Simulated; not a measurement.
# CaCo₂As₂: which moments are parallel?

CaCo₂As₂ in the tetragonal space group I4/mmm. Collinear spins, LDA. Arrows show the moments; their direction in space is only a way to draw them. Other atoms are drawn small. Thin lines mark a cell that repeats in the calculation.

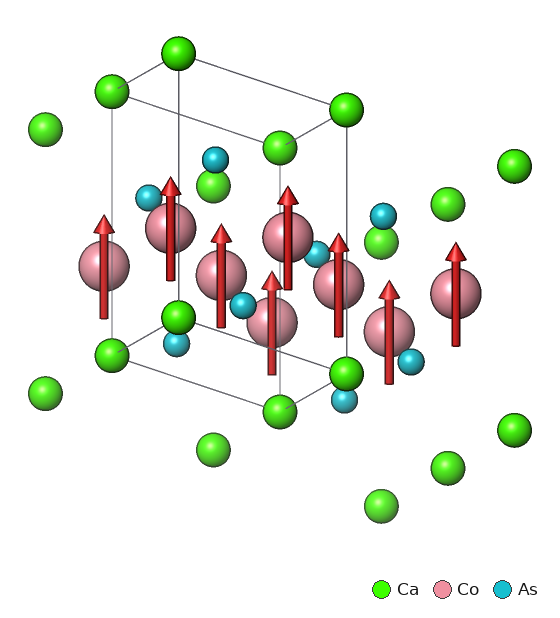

The Co atoms carry 0.53 μB each, as the program attributes them to the atoms. All Co moments point the same way: the order is ferromagnetic. One run doesn't tell whether another order has a lower energy.

The run (SCF, LDA, spin-polarised, CaCo2As2, 5 atoms, k-mesh 16×16×16, cutoff 420 eV) took 64 s on 4 threads of Arm Neoverse V1, shared host.
